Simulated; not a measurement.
## Band extrema and thermoelectric coefficients of BaTiO3 (Barioperovskite)

Wanted: the gap, valleys, effective masses and constant-relaxation-time transport of BaTiO3 (Barioperovskite).

Main program and level: unnamed code; DFT PBEsol, scalar-relativistic, plane waves, PAW; PAW set soft_1.

## (1) The starting structure

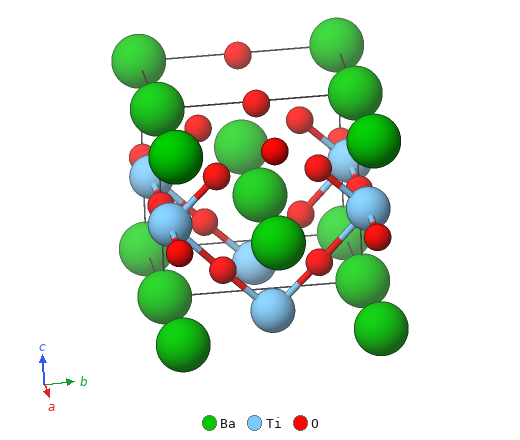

Start, viewed slightly off an axis; barium green, titanium blue, oxygen red. 2×1×1 cells are drawn. This picture shows the conventional cell, with its axes. Some periodic images of atoms are drawn too.

## (2) A first look on a coarse mesh

A cheap first run: it tells metal from semiconductor and sets the mesh and the occupations of what follows.

The input, input.yaml:

```yaml
crystal:
  lattice:
    - [3.9855, 0.0, 0.0]
    - [0.0, 2.8369, 2.84515]
    - [0.0, -2.8369, 2.84515]
  atoms:
    - { symbol: Ba, position: [0.0, 0.0, 0.0] }
    - { symbol: Ti, position: [0.5, 0.5124, 0.5124] }
    - { symbol: O, position: [0.0, 0.4874, 0.4874] }
    - { symbol: O, position: [0.5, 0.50524, 0.99184] }
    - { symbol: O, position: [0.5, 0.99184, 0.50524] }
kpoints:
  mp_grid: { grid: [4, 4, 4] }
hamiltonian:
  xc: pbesol
  pseudopotentials: { kind: paw, paw: { folder: soft_1 }, xc_functional: pbe }
scf:
  occupations: { method: gaussian, width: 0.1 }
output:
  forces: true
  stress: true
  eigenvalues: true
basis:
  ecutwfc: 600.0
```

Launch:

```sh
$ dft run input.yaml --threads 8 --pin off --max-ram 16384MiB --backend cpu --events-out ev --progress --plain --runs-dir out
```

Numbers of over 12 decimals in the logs are rounded to 6 here.

What it wrote:

```text
Engine: dft, aarch64-unknown-linux-gnu
Pseudopotentials: kind: paw
Pseudopotential: Ba, paw, valence charge 10, recommended cutoff 420 eV (normal), soft_1/Ba.paw
Pseudopotential: Ti, paw, valence charge 12, recommended cutoff 420 eV (normal), soft_1/Ti.paw
Pseudopotential: O, paw, valence charge 6, recommended cutoff 420 eV (normal), soft_1/O.paw
Functional definition: PBEsol
  exchange = pbesol_x
  correlation = pbesol_c
Crystal: 5 atoms, lattice volume = 64.337 Å³
Basis set: ecut = 600 eV, 2107 PW (Γ), exchange–correlation on 64×72×72 points (8 copies of the dense FFT grid, shifted against one another)
Bands: 25, of which v1, the nominal top of the filled ones, is band 20 counted from 1 (19 counted from 0)
Symmetry: 4 space group operations
Space group: Amm2 (ITA 38), of the structure as read, at distance tolerance 4.0e-5 Å
k-points: 21 of 64 (time reversal used)
Non-local potential: Ba, projectors of the file, l = 0: 3, l = 1: 2, l = 2: 2, l = 3: 2
Non-local potential: Ti, projectors of the file, l = 0: 3, l = 1: 2, l = 2: 3, l = 3: 1
Non-local potential: O, projectors of the file, l = 0: 2, l = 1: 2, l = 2: 1
PAW form: soft (Blöchl's): semilocal exchange-correlation on the pseudo side does not see the compensation charge
PAW frozen core: Ba, regenerated for the run's functional, and the local potential with it (the file was generated under x = pbe(κ = 0.804, μ = 0.219515), c = pbe(β = 0.066725))
PAW frozen core: Ti, regenerated for the run's functional, and the local potential with it (the file was generated under x = pbe(κ = 0.804, μ = 0.219515), c = pbe(β = 0.066725))
PAW frozen core: O, regenerated for the run's functional, and the local potential with it (the file was generated under x = pbe(κ = 0.804, μ = 0.219515), c = pbe(β = 0.066725))
PAW one-centre angular grid: Ba, 194 points (default); XC on 64 Gauss nodes
PAW one-centre angular grid: Ti, 590 points (default); XC on 64 Gauss nodes
PAW one-centre angular grid: O, 110 points (default); XC on 64 Gauss nodes
Initial density: superposition of atomic densities (chi_scale 0.1, normalization cell, long waves kept (reshape's long-wave potential 0.00 eV rms))
Initial wavefunctions: pseudopotential atomic-orbital guess
Functional: x = pbesol(κ = 0.804, μ = 0.123457), c = pbesol(β = 0.046)
SCF iter   1: F=—  HF=-10028.090323 eV  |F-HF|=—  |Δ(HF+E_count)|=         —  Δρ=5.73e-2  dr2=2.18e0  ethr=3.10e-3  ⟨swp⟩=6.9  Hψ=2493  notcnv=0
preconditioner: auto → Resta (q_TF=auto, 2.521 Å⁻¹)  ε∞=5.9  [insulator: Δε(μ)=2.195 eV  Ē_g=11.497 eV  σ=0.100 eV  W_gap=1.00  n_scr=18 (ndim 8)  ℏωp=25.4 eV  f_vac=0.000  D(μ)=0.00/eV (n_scr^D=0)  ε∞_Penn≈5.9]
SCF iter   2: F=—  HF=-10027.715988 eV  |F-HF|=—  |Δ(HF+E_count)|=   3.74e-1  Δρ=2.60e-2  dr2=6.66e-1  ethr=3.10e-3  ⟨swp⟩=2.3  Hψ=954  notcnv=0  defer=21
SCF iter   3: F=—  HF=-10027.621107 eV  |F-HF|=—  |Δ(HF+E_count)|=   9.49e-2  Δρ=8.20e-3  dr2=7.02e-2  ethr=1.67e-3  ⟨swp⟩=2.2  Hψ=859  notcnv=0  defer=21
SCF iter   4: F=—  HF=-10027.607401 eV  |F-HF|=—  |Δ(HF+E_count)|=   1.37e-2  Δρ=1.84e-3  dr2=1.64e-3  ethr=1.76e-4  ⟨swp⟩=2.1  Hψ=913  notcnv=0  defer=21
SCF iter   5: F=—  HF=-10027.607896 eV  |F-HF|=—  |Δ(HF+E_count)|=   4.95e-4  Δρ=3.69e-4  dr2=7.90e-5  ethr=4.10e-6  ⟨swp⟩=3.0  Hψ=1089  notcnv=0  defer=21
SCF iter   6: F=—  HF=-10027.607926 eV  |F-HF|=—  |Δ(HF+E_count)|=   2.96e-5  Δρ=6.95e-5  dr2=2.64e-6  ethr=1.97e-7  ⟨swp⟩=2.0  Hψ=743  notcnv=0  defer=21
SCF iter   7: F=—  HF=-10027.607926 eV  |F-HF|=—  |Δ(HF+E_count)|=   7.38e-7  Δρ=1.60e-5  dr2=1.24e-7  ethr=6.60e-9  ⟨swp⟩=3.0  Hψ=969  notcnv=0  defer=21
SCF iter   8: F=-10027.607926 eV  HF=-10027.607926 eV  |F-HF|=6.08e-9  |Δ(HF+E_count)|=   1.97e-8  Δρ=4.98e-6  dr2=1.19e-8  ethr=2.50e-10  ⟨swp⟩=10.3  Hψ=2263  notcnv=0
SCF 1 converged in 8 iterations: F = -10027.607926 eV  dr2 = 1.19e-8
  greatest PAW one-centre occupation: 0.998 electrons in one spin orbital (limit 2), on the Ti atom at site 1 (counted from 0), in its partial waves of l = 0
SCF converged after 8 iterations
Free energy (F): -10027.607926 eV
Harris-Foulkes:  -10027.607926 eV  (|F-HF|=6.08e-9)
Internal energy: -10027.607926 eV  (E = F + TS)
E sigma→0 (E₀):  -10027.607926 eV
Fermi energy:    11.010399 eV
--- Per-component energies (eV) ---
  E_band       = -147.030339
  E_kinetic    = 942.964955
  E_local      = -2178.906994  (includes V_loc(G=0)·N_el)
  E_nonlocal   = 310.770727
  E_hartree    = 834.147826
  E_xc         = -526.850342
  E_vxc        = -549.304462  (∫ρ·V_xc dr)
  E_paw        = -6594.874412  (= ΣΔE_a)
  E_vpaw       = -340.850368  (= ΣTr[D̂ρ^β])
  E_aug_tail   = 0.000555  (compensation charges beyond the density's cutoff)
  E_ewald      = -2815.256928
  E_core_change = 0.396686  (= ΣΔE_core)
  E_smearing   = -0.000000  (= −TS)
  E_closure    = -0.000000  (closes the sum)
  Σ components = -10027.607926   (vs F -10027.607926, Δ=0.00e0)
--- Forces (eV/Å), atoms counted from 1 ---
  atom   1  Ba    -0.00000000     0.00000000     0.15890265
  atom   2  Ti    -0.00000000     0.00000000     0.29326502
  atom   3  O     -0.00000000     0.00000000     0.17211412
  atom   4  O     -0.00000000     0.03700825    -0.31214155
  atom   5  O     -0.00000000    -0.03700825    -0.31214155
  max |Σ_I F_I| component: 1.31e-6 eV/Å
--- Stress (GPa, compression-positive) ---
       -3.848272       0.000000       0.000000
        0.000000      -3.619254      -0.000000
        0.000000      -0.000000      -4.269664
  P = ⅓ Tr σ = -3.9124 GPa (-39.124 kbar)
--- Band table (eV; the first three rows and the last of 21) ---
  k-point 0: bands = [... 16 lower, 8.9539, 9.7646, 9.8729, 9.9182, 11.9415, 12.0048, 12.1668, 14.1832, ... 1 higher]
  k-point 1: bands = [... 16 lower, 8.6313, 8.8584, 9.5051, 9.6089, 12.1026, 12.8846, 12.9398, 14.2153, ... 1 higher]
  k-point 2: bands = [... 16 lower, 8.2345, 8.4031, 9.2934, 9.3735, 12.1687, 13.6530, 13.6808, 14.2120, ... 1 higher]
  k-point 20: bands = [... 16 lower, 7.7391, 10.0324, 10.0681, 10.0784, 14.2883, 14.3308, 14.3414, 16.7139, ... 1 higher]
```

Wall time 0.95 s (8 threads of Arm Neoverse V2, shared host); peak memory 0.44 GiB.

A gap read on the k-mesh alone can miss the band edges.

This step gave:

```
free energy                         : -10027.6079 eV
pressure                            : -3.912 GPa
energy per atom                     : -2005.5216 eV
volume per atom                     : 12.87 Å³/atom
VBM k                               : -0.5, -0.5, -0.5
CBM k                               : 0, 0, 0
gap on the ground-state mesh        : 1.863 eV
direct gap on the ground-state mesh : 2.023 eV
```

Force by atom:

```
atom  x (eV/Å)  y (eV/Å)  z (eV/Å)   size
 Ba1     0.000     0.000     0.159  0.159
 Ti2     0.000     0.000     0.293  0.293
  O3     0.000     0.000     0.172  0.172
  O4     0.000     0.037    -0.312  0.314
  O5     0.000    -0.037    -0.312  0.314
```

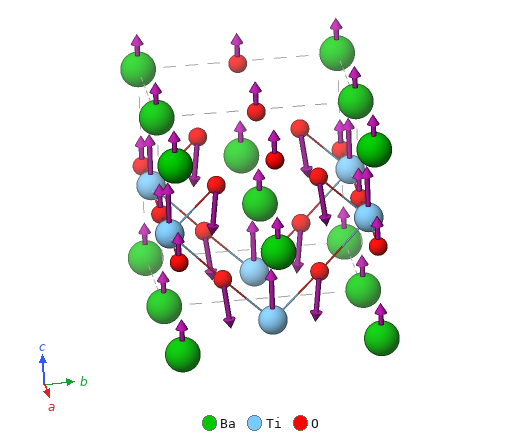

Force as arrows, the longest 0.314 eV/Å. 2×1×1 conventional cells are drawn. Some periodic images of atoms are drawn too.

The cell starts stretched (-3.9 GPa), and the mesh shows a gap of 1.86 eV.

## (3) Relaxing the structure

Band edges move by tens of meV for each per cent of volume, so cell and ions are relaxed before anything is read from the bands.

input.yaml: that of step 2 with these lines changed.

```diff
@@ -12,3 +12,3 @@
 kpoints:
-  mp_grid: { grid: [4, 4, 4] }
+  mp_grid: { grid: [6, 6, 6] }
 hamiltonian:
@@ -17,3 +17,3 @@
 scf:
-  occupations: { method: gaussian, width: 0.1 }
+  occupations: { method: gaussian, width: 0.02 }
 output:
@@ -24 +24,6 @@
   ecutwfc: 600.0
+relax:
+  adjacent_minimum: "off"
+  f_tol: 0.005
+  max_steps: 80
+  cell: { stress_tol: 0.05 }
```

What it wrote:

```text
[...]
Crystal: 5 atoms, lattice volume = 64.337 Å³
Basis set: ecut = 600 eV, 2107 PW (Γ), exchange–correlation on 64×72×72 points (8 copies of the dense FFT grid, shifted against one another)
Bands: 25, of which v1, the nominal top of the filled ones, is band 20 counted from 1 (19 counted from 0)
Symmetry: 4 space group operations
[...]
k-points: 52 of 216 (time reversal used)
[...]
SCF iter   1: F=—  HF=-10028.098838 eV  |F-HF|=—  |Δ(HF+E_count)|=         —  Δρ=5.73e-2  dr2=2.18e0  ethr=3.10e-3  ⟨swp⟩=8.0  Hψ=6638  notcnv=0
[...]
SCF iter   8: F=-10027.618053 eV  HF=-10027.618053 eV  |F-HF|=5.36e-9  |Δ(HF+E_count)|=   2.47e-8  Δρ=4.61e-6  dr2=1.03e-8  ethr=2.50e-10  ⟨swp⟩=10.6  Hψ=5564  notcnv=0
SCF 1 converged in 8 iterations: F = -10027.618053 eV  dr2 = 1.03e-8
[...]
relax step   1: F+E_penalty+E_count = -10027.61805266 eV  Δ(F+E_penalty+E_count) = +0.000e0 eV  max|allowed force component| = 2.862e-1 eV/Å  Δτ_max = 0.0000 Å  P = -3.933 GPa  Ω = 64.337 Å³  (8 SCF iters, dr2 threshold 1.00e-7 eV, accepted)
Crystal: 5 atoms, lattice volume = 62.840 Å³
Basis set: ecut = 600 eV, 2103 PW (Γ), exchange–correlation on 64×72×72 points (8 copies of the dense FFT grid, shifted against one another)
[...]
iter 1 solved again at ethr=6.03e-5 eV; its pass at ethr=3.10e-3 eV (dr2=2.41e-2 eV) is discarded
[...]
SCF iter   6: F=-10027.639051 eV  HF=-10027.639051 eV  |F-HF|=4.80e-9  |Δ(HF+E_count)|=   2.29e-7  Δρ=8.34e-6  dr2=2.93e-8  ethr=7.95e-10  ⟨swp⟩=2.3  Hψ=4839  notcnv=0
SCF 2 converged in 6 iterations: F = -10027.639051 eV  dr2 = 2.93e-8
relax step   2: F+E_penalty+E_count = -10027.63905084 eV  Δ(F+E_penalty+E_count) = -2.100e-2 eV  max|allowed force component| = 3.834e-1 eV/Å  Δτ_max = 0.0667 Å  P = +0.244 GPa  Ω = 62.840 Å³  energy of the carried Pulay correction = +1.140e-4 eV  (6 SCF iters, dr2 threshold 5.00e-7 eV, accepted)
Crystal: 5 atoms, lattice volume = 62.687 Å³
[...]
SCF iter   6: F=-10027.649287 eV  HF=-10027.649287 eV  |F-HF|=3.64e-9  |Δ(HF+E_count)|=   8.55e-8  Δρ=4.81e-6  dr2=9.00e-9  ethr=3.16e-10  ⟨swp⟩=2.2  Hψ=4562  notcnv=0
SCF 3 converged in 6 iterations: F = -10027.649287 eV  dr2 = 9.00e-9
relax step   3: F+E_penalty+E_count = -10027.64928734 eV  Δ(F+E_penalty+E_count) = -1.024e-2 eV  max|allowed force component| = 1.435e-1 eV/Å  Δτ_max = 0.0485 Å  P = +0.474 GPa  Ω = 62.687 Å³  energy of the carried Pulay correction = +1.258e-4 eV  (6 SCF iters, dr2 threshold 5.00e-7 eV, accepted)
[...]
relax step   4: F+E_penalty+E_count = -10027.65161069 eV  Δ(F+E_penalty+E_count) = -2.323e-3 eV  max|allowed force component| = 1.536e-1 eV/Å  Δτ_max = 0.0065 Å  P = -0.028 GPa  Ω = 62.910 Å³  energy of the carried Pulay correction = +1.085e-4 eV  (6 SCF iters, dr2 threshold 5.00e-7 eV, accepted)
[...]
relax step   5: F+E_penalty+E_count = -10027.65467093 eV  Δ(F+E_penalty+E_count) = -3.060e-3 eV  max|allowed force component| = 1.270e-1 eV/Å  Δτ_max = 0.0126 Å  P = +0.143 GPa  Ω = 62.989 Å³  energy of the carried Pulay correction = +1.025e-4 eV  (6 SCF iters, dr2 threshold 5.00e-7 eV, accepted)
[...]
relax step   6: F+E_penalty+E_count = -10027.64939930 eV  Δ(F+E_penalty+E_count) = +5.272e-3 eV  max|allowed force component| = 4.055e-1 eV/Å  Δτ_max = 0.0616 Å  P = +0.917 GPa  Ω = 63.713 Å³  energy of the carried Pulay correction = +4.716e-5 eV  (6 SCF iters, dr2 threshold 5.00e-7 eV, rejected (line search))
[...]
relax step   7: F+E_penalty+E_count = -10027.65833134 eV  Δ(F+E_penalty+E_count) = -3.660e-3 eV  max|allowed force component| = 1.188e-2 eV/Å  Δτ_max = 0.0271 Å  P = +0.063 GPa  Ω = 63.405 Å³  energy of the carried Pulay correction = +7.066e-5 eV  (9 SCF iters, accepted)
[...]
relax step   8: F+E_penalty+E_count = -10027.65837419 eV  Δ(F+E_penalty+E_count) = -4.286e-5 eV  max|allowed force component| = 6.761e-3 eV/Å  Δτ_max = 0.0018 Å  P = -0.056 GPa  Ω = 63.459 Å³  energy of the carried Pulay correction = +6.651e-5 eV  (6 SCF iters, dr2 threshold 1.11e-7 eV, accepted)
[...]
relax step   9: F+E_penalty+E_count = -10027.65839390 eV  Δ(F+E_penalty+E_count) = -1.970e-5 eV  max|allowed force component| = 1.239e-3 eV/Å  Δτ_max = 0.0005 Å  P = +0.004 GPa  Ω = 63.432 Å³  energy of the carried Pulay correction = +6.857e-5 eV  (6 SCF iters, dr2 threshold 2.72e-8 eV, accepted)
[...]
SCF iter   8: F=-10027.658326 eV  HF=-10027.658326 eV  |F-HF|=1.82e-12  |Δ(HF+E_count)|=  3.64e-12  Δρ=1.42e-9  dr2=3.42e-16  ethr=1.00e-12  ⟨swp⟩=1.0  Hψ=2808  notcnv=0
SCF 10 converged in 8 iterations: F = -10027.658326 eV  dr2 = 3.42e-16
relax step  10: F+E_penalty+E_count = -10027.65832636 eV  Δ(F+E_penalty+E_count) = +6.753e-5 eV  max|allowed force component| = 1.238e-3 eV/Å  Δτ_max = 0.0000 Å  P = +0.004 GPa  Ω = 63.432 Å³  stress off target by 1.59e-2 GPa  SCF on the basis re-selected at this cell (its energy is not comparable with the rows above)  (8 SCF iters)
basis re-selected at this cell: Δ(F+E_penalty+E_count) = +6.753e-5 eV, ΔP = -0.000 GPa vs the last step (what re-selecting the basis moved, of the pressure what is left beyond the Pulay correction that the steps carried, after the strain that the cell walked since its last selection, with what the two solves' SCF thresholds leave and, on support functions, any second-order correction that the steps lacked; it is no m [...]
SCF converged after 8 iterations
Free energy (F): -10027.658326 eV
[...]
Internal energy: -10027.658326 eV  (E = F + TS)
E sigma→0 (E₀):  -10027.658326 eV
Fermi energy:    11.350736 eV
[...]
--- Forces (eV/Å), atoms counted from 1 ---
  atom   1  Ba     0.00000000     0.00000000    -0.00123808
  atom   2  Ti     0.00000000     0.00000000     0.00070471
  atom   3  O      0.00000000     0.00000000     0.00109752
  atom   4  O     -0.00000000     0.00034504    -0.00028201
  atom   5  O      0.00000000    -0.00034504    -0.00028201
  max |Σ_I F_I| component: 1.30e-7 eV/Å
--- Stress (GPa, compression-positive) ---
        0.015881       0.000000       0.000000
        0.000000       0.003430      -0.000000
        0.000000      -0.000000      -0.007106
  P = ⅓ Tr σ = 0.0041 GPa (0.041 kbar)
--- Band table (eV; the first three rows and the last of 52) ---
  k-point 0: bands = [... 16 lower, 9.0957, 9.8708, 9.8798, 9.9715, 12.4259, 12.6220, 12.6875, 14.7573, ... 1 higher]
  k-point 1: bands = [... 16 lower, 8.9124, 9.4358, 9.7357, 9.8612, 12.5332, 12.9743, 12.9965, 14.7648, ... 1 higher]
  k-point 2: bands = [... 16 lower, 8.5520, 8.7607, 9.5059, 9.6434, 12.6034, 13.7196, 13.7232, 14.7567, ... 1 higher]
  k-point 51: bands = [... 16 lower, 7.9499, 10.1327, 10.2588, 10.2756, 14.6768, 14.7093, 14.7981, 16.8871, ... 1 higher]
--- Relaxed structure (9 steps of the walk, 8 accepted, 1 SCFs on fresh bases) ---
  F+E_penalty+E_count = -10027.65832636 eV   max|allowed force component| = 1.238e-3 eV/Å   (the final SCF, on the basis selected at the relaxed cell)
  cell:  # Å, volume = 63.4322 Å³
    - [3.949570, 2.645621331095032e-18, 0]
    - [1.883167269899252e-18, 2.828551, 2.839003]
    - [-1.883167269899266e-18, -2.828551, 2.839003]
  atoms:
    - { symbol: Ba, position: [0, 0.00710107, 0.00710107] }
    - { symbol: Ti, position: [0.500000, 0.519876, 0.519876] }
    - { symbol: O, position: [0, 0.491364, 0.491364] }
    - { symbol: O, position: [0.500000, 0.493712, 0.984827] }
    - { symbol: O, position: [0.500000, 0.984827, 0.493712] }
```

The job ended after 18 s (8 threads; peak memory 0.57 GiB).

The steps of the relaxation:

```
step  energy less that of the first step (eV)  largest force component (eV/Å)  pressure (GPa)  volume (Å³)
   1                                   0.0000                          0.2863           -3.93        64.34
   2                                  -0.0210                          0.3834            0.24        62.84
   3                                  -0.0312                          0.1435            0.47        62.69
   4                                  -0.0336                          0.1536           -0.03        62.91
   5                                  -0.0366                          0.1270            0.14        62.99
   6                                  -0.0313                          0.4055            0.92        63.71
   7                                  -0.0403                          0.0119            0.06        63.40
   8                                  -0.0403                          0.0068           -0.06        63.46
   9                                  -0.0403                          0.0012            0.00        63.43
 10*                                  -0.0403                          0.0012            0.00        63.43
```

Relaxation steps marked * repeat the geometry before them on a plane-wave basis chosen anew for their cell, so energy and pressure can jump there. Relaxation step 6 was tried and not accepted.

Forces are held to the 4 operations that the run works with; a distortion that breaks them can't arise in this run.

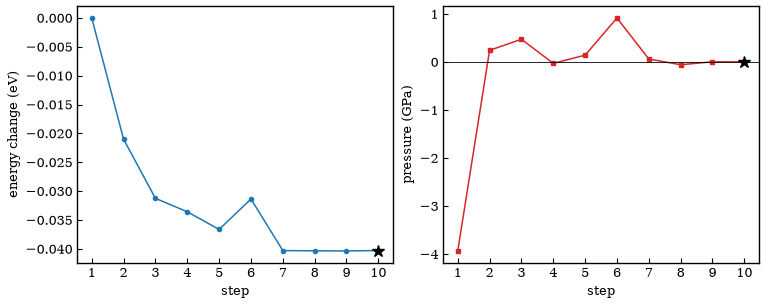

Energy and pressure along the relaxation. Stars mark steps on a basis chosen anew.

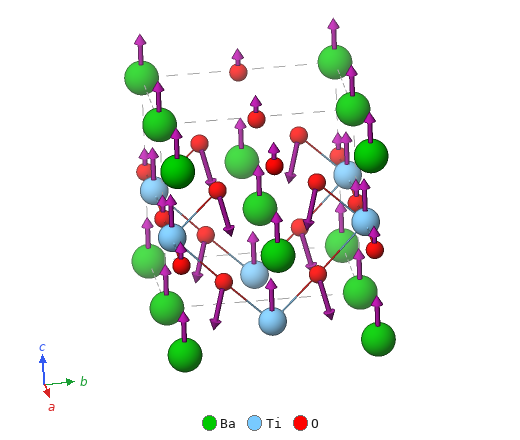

Displacements in the relaxation, exaggerated, measured against the changing cell; the longest in the cell stands for 0.05 Å. 2×1×1 conventional cells are drawn. Some periodic images of atoms are drawn too.

```
conventional cell, symmetrised  before  after  change
                         a (Å)   3.986  3.950  -0.9 %
                         b (Å)   5.674  5.657  -0.3 %
                         c (Å)   5.690  5.678  -0.2 %
              volume (Å³/atom)   12.87  12.69  -1.4 %
```

The atoms that moved most (Å, as changes of fractional coordinates times the final cell):

```
atom     dx      dy      dz  length
  O4  0.000  -0.013  -0.053   0.054
  O5  0.000   0.013  -0.053   0.054
 Ti2  0.000   0.000   0.042   0.042
 Ba1  0.000   0.000   0.040   0.040
  O3  0.000   0.000   0.023   0.023
```

The relaxed structure:

```xyz
5
Lattice="3.9496 0.0000 0.0000 0.0000 2.8286 2.8390 0.0000 -2.8286 2.8390" Properties=species:S:1:pos:R:3 pbc="T T T"
Ba    0.0000    0.0000    0.0403
Ti    1.9748    0.0000    2.9519
O     0.0000    0.0000    2.7900
O     1.9748   -1.3891    4.1976
O     1.9748    1.3891    4.1976
```

Numbers from this step:

```yaml
free_energy: -10027.6583 eV
pressure: 0.004068 GPa
energy_per_atom: -2005.5317 eV
volume_per_atom: 12.69 Å³/atom
gap_on_the_ground_state_mesh: 2.150 eV
direct_gap_on_the_ground_state_mesh: 2.454 eV
```

The relaxation ends with a largest force component of 0.0012 eV/Å and a pressure of 0.00 GPa.

## (4) Tighter thresholds

The runs that follow take small differences, which need a base closer to rest than an ordinary relaxation gives.

input.yaml, the sections that differ from step 3:

```yaml
crystal:
  lattice:
    - [3.9495703326, 0.0, 0.0]
    - [0.0, 2.8285508018, 2.8390031969]
    - [0.0, -2.8285508018, 2.8390031969]
  atoms:
    - { symbol: Ba, position: [0.0, 0.0071010737, 0.0071010737] }
    - { symbol: Ti, position: [0.5, 0.5198756837, 0.5198756837] }
    - { symbol: O, position: [0.0, 0.4913636266, 0.4913636266] }
    - { symbol: O, position: [0.5, 0.4937124689, 0.9848271471] }
    - { symbol: O, position: [0.5, 0.9848271471, 0.4937124689] }
scf:
  occupations: { method: fixed }
relax:
  adjacent_minimum: "off"
  f_tol: 0.001
  max_steps: 60
  cell: { stress_tol: 0.01 }
# kpoints, hamiltonian, output, basis: as in step 3
```

What it wrote:

```text
[...]
Crystal: 5 atoms, lattice volume = 63.432 Å³
Basis set: ecut = 600 eV, 2107 PW (Γ), exchange–correlation on 64×72×72 points (8 copies of the dense FFT grid, shifted against one another)
Bands: 25, of which v1, the nominal top of the filled ones, is band 20 counted from 1 (19 counted from 0)
Symmetry: 4 space group operations
[...]
k-points: 52 of 216 (time reversal used)
[...]
cell:  # Å, volume = 63.4341 Å³
    - [3.949760, 0.0, 0.0]
    - [0.0, 2.828610, 2.838890]
    - [0.0, -2.828610, 2.838890]
  atoms:
    - { symbol: Ba, position: [0.0, 0.0070645, 0.0070645] }
    - { symbol: Ti, position: [0.5, 0.519878, 0.519878] }
    - { symbol: O, position: [0.0, 0.491397, 0.491397] }
    - { symbol: O, position: [0.5, 0.493716, 0.984825] }
    - { symbol: O, position: [0.5, 0.984825, 0.493716] }
[key lines of the parts left out:]
SCF converged after 8 iterations
Free energy (F): -10027.658327 eV
Fermi energy:    10.275267 eV
P = ⅓ Tr σ = -0.0008 GPa (-0.008 kbar)
```

Run time: 7.5 s. Hardware: 8 threads; peak memory 0.56 GiB; 56 s of CPU time.

Little changed from the start: no atom moved by 0.005 Å and no cell edge by 0.1 %.

Numbers from this step:

| Quantity | Value |
| --- | --- |
| pressure | -8.23e-4 GPa |

(Part 1 of 4 ends here.)

[Launcher and loader lines and one remark on files are left out of these logs.]

[Logs are printed without paths, hosts, clocks, repeated set-up lines and the standing remarks that a program may print on its own settings, such as how far it seeks lower states.]

[Hosts, paths, dates, database ids (printed as entryN), source tags and the programs' standing remarks are cut or masked in the printed files.]
